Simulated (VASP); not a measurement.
# Where the states of CoSi lie

CoSi, cubic, space group P2₁3 (No. 198), with a = 4.382 Å. An r²SCAN calculation by VASP (8 × 8 × 8 k-points). The cell was relaxed with r²SCAN. Zero is the Fermi level.

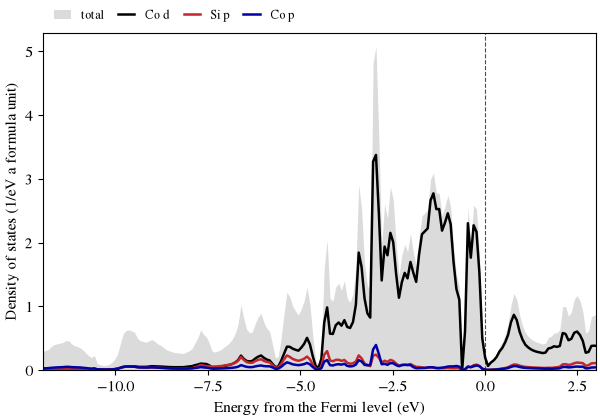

At the Fermi level there are 0.26 states per eV and formula unit; within 0.3 eV of it the states are mostly Co d (about 85 %). The Fermi level lies in a dip, since the 2 eV below it average 2.1. The run allowed for magnetic moments and ended with none. Shares are parts of the total, and like the curves by orbital they count only what lies inside spheres round the atoms.

Cost of the run (VASP, SCF and DOS, r2SCAN, spin-polarised, CoSi, 8 atoms, k-mesh 8×8×8, cutoff 400 eV): 4.7 min of wall time on 4 MPI ranks of Intel Xeon Platinum 8375C at 2.90GHz (Ice Lake), shared host.
